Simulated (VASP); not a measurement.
# Sm: which moments are parallel?

Sm, hexagonal, space group P6₃/mmc (No. 194). Collinear spins, LDA+U in VASP. Arrows show the moments; their direction in space is only a way to draw them. Thin lines mark a cell that repeats in the calculation.

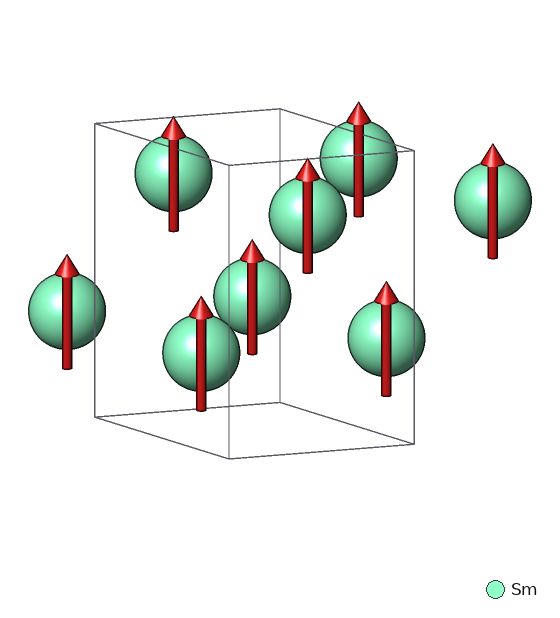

The Sm atoms carry 5.52 μB each, as VASP attributes them to the atoms. All Sm moments point the same way: the order is ferromagnetic. Whether this order is the lowest in energy takes runs of other orders to tell.

The underlying crystal structure is not the ambient form of Sm, or its cell was measured under non-ambient conditions.

Run time: 35 s on 2 MPI ranks of Intel Xeon Platinum 8488C (Sapphire Rapids), shared host (VASP, SCF and DOS, LDA+U, spin-polarised, Sm, 2 atoms, k-mesh 5×5×3, cutoff 410 eV).
